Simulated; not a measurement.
# The crystal structure of TiAl

TiAl, tetragonal, space group P4/mmm (No. 123), a = 2.795 Å and c = 4.038 Å. Cell and atoms were relaxed with PBEsol.

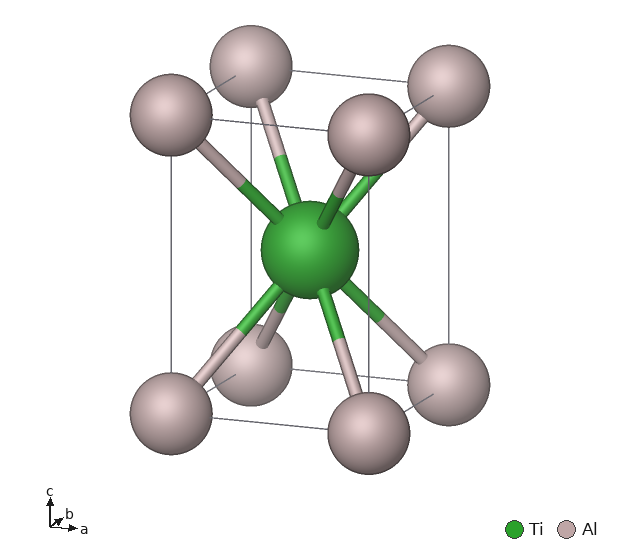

The frame is the conventional cell.

Each Ti has four Ti neighbours, 2.79 Å away, in a flat square. Around each Al lie eight Ti, 2.83 Å away.

With 1 formula unit in a cell of 31.5 Å³ the density is 3.94 g/cm³.

Measured cost: 84 s on 4 threads of Arm Neoverse V1, shared host (cell relaxation, PBEsol, TiAl, 4 atoms, k-mesh 14×10×10, cutoff 420 eV).
